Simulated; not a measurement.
# Structure of PtSb₂

Geversite (PtSb₂) in the cubic space group Pa3̄, a = 6.479 Å. This is the relaxed structure, by r²SCAN with rVV10 dispersion.

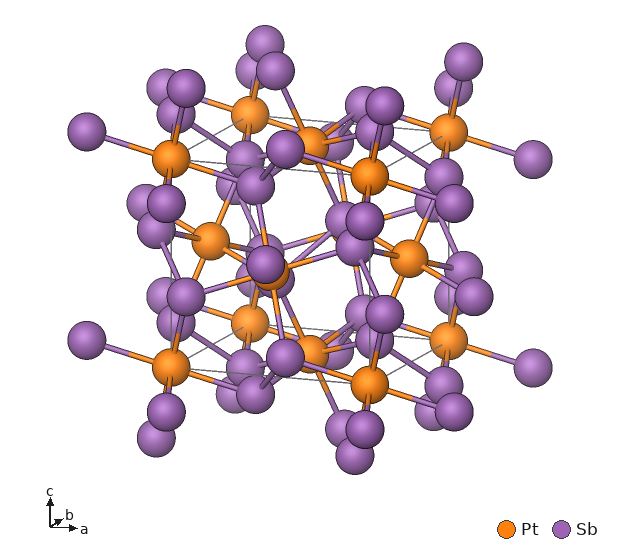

Thin lines mark the conventional cell. Atoms beyond the cell are drawn where they complete the neighbours of those inside.

**How many Sb atoms surround each Pt, and how are they arranged?** Six Sb, at the corners of an octahedron, 2.69 Å away.

**And seen from Sb: to which atoms is it bound?** To three Pt and one Sb.

The run (cell relaxation, r2SCAN+rVV10, Sb2Pt, 12 atoms, k-mesh 6×6×6, cutoff 500 eV) took 57 s on 8 threads of Arm Neoverse V2, shared host.
